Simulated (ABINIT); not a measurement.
CsBr (Pm-3m), treated twice.

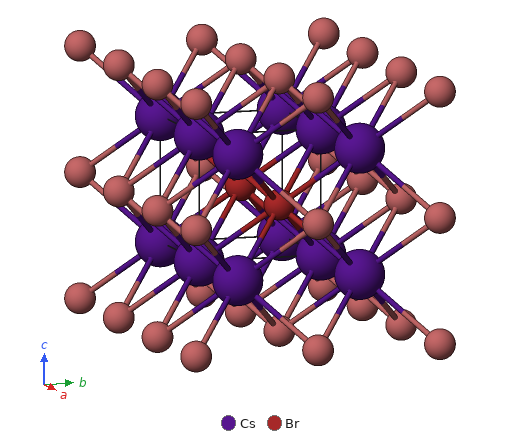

The structure (caesium purple, bromine red). 2×1×1 cells are drawn. Some periodic images of atoms are drawn too.

The database entry behind the starting cell differs from later determinations by our own check (0.1 to 0.3 % short, probably kX units), so it need not match the best structure at ambient conditions.

```
Cs Br
1.0
     4.28600    0.00000    0.00000
     0.00000    4.28600    0.00000
     0.00000    0.00000    4.28600
Cs Br
1 1
Direct
  0.00000 0.00000 0.00000
  0.50000 0.50000 0.50000
```

The cell and positions come from the Crystallography Open Database and are kept as given unless a step says otherwise. Spin-orbit coupling is left out unless a run names it.

The first (ABINIT, G0W0 on PBE, norm-conserving files, 2×2×2 mesh, 60 bands, screening to 106.1 eV, Godby-Needs plasmon pole) moved the gap on the mesh from 4.53 eV to 6.23 eV.

What gap does the second give (ABINIT, evGW0 on PBE, norm-conserving files, 2×2×2 mesh, 60 bands, screening to 106.1 eV, Godby-Needs plasmon pole, carried to self-consistency)?

6.50 eV, that is +0.27 eV from the first. Updating the levels in G widens the gap a little.

The 2×2×2 mesh is coarse for this cell, which bears on the long-range parts of exchange and screening.

The many-body steps are scalar-relativistic: spin-orbit coupling is not in them.

Measured cost of this study's runs, whether or not they are used above (ABINIT, PBE, CsBr, 2 atoms, cutoff 19 Ha), all on 4 MPI ranks of Arm Neoverse N1, shared host:

| run | k-mesh | bands | screening cutoff | frequencies | runs | wall time |
| --- | --- | --- | --- | --- | --- | --- |
| SCF | 6×6×6 | – | – | – | 1 | 8.2 s |
| states at fixed density | 2×2×2 | 68 | – | – | 1 | 16 s |
| screening | 2×2×2 | 60 | 3.9 Ha | plasmon pole | 1 | 5.2 s |
| G0W0 self-energy | 2×2×2 | 60 | 3.9 Ha | plasmon pole | 1 | 4.6 s |
| evGW0 self-energy, one cycle | 2×2×2 | 60 | 3.9 Ha | plasmon pole | 3 | 16 s each |

Each time is that of one step. Some steps read the files of earlier runs, which need not all be listed here.

[Paths, hosts, dates, memory and timing lines, banners, echoed tables and standing remarks are left out of the program output.]

[Logs are printed without paths, hosts, clocks, repeated set-up lines and the standing remarks that a program may print on its own settings, such as how far it seeks lower states.]

[Runs of the session that timed out or met a known fault of the program may be left out.]

[Hosts, paths, dates, database ids (printed as entryN), source tags and the programs' standing remarks are cut or masked in the printed files.]

[G0W0 gaps are taken among the corrected bands and points alone; a level outside them can change the order at an edge.]

[Where the unnamed code stands beside ABINIT at settings called matched, ABINIT's density can come from a denser mesh and the files from another edition; pairs whose starting gaps differed by over 0.03 eV were left out, so agreement reads better than it is.]
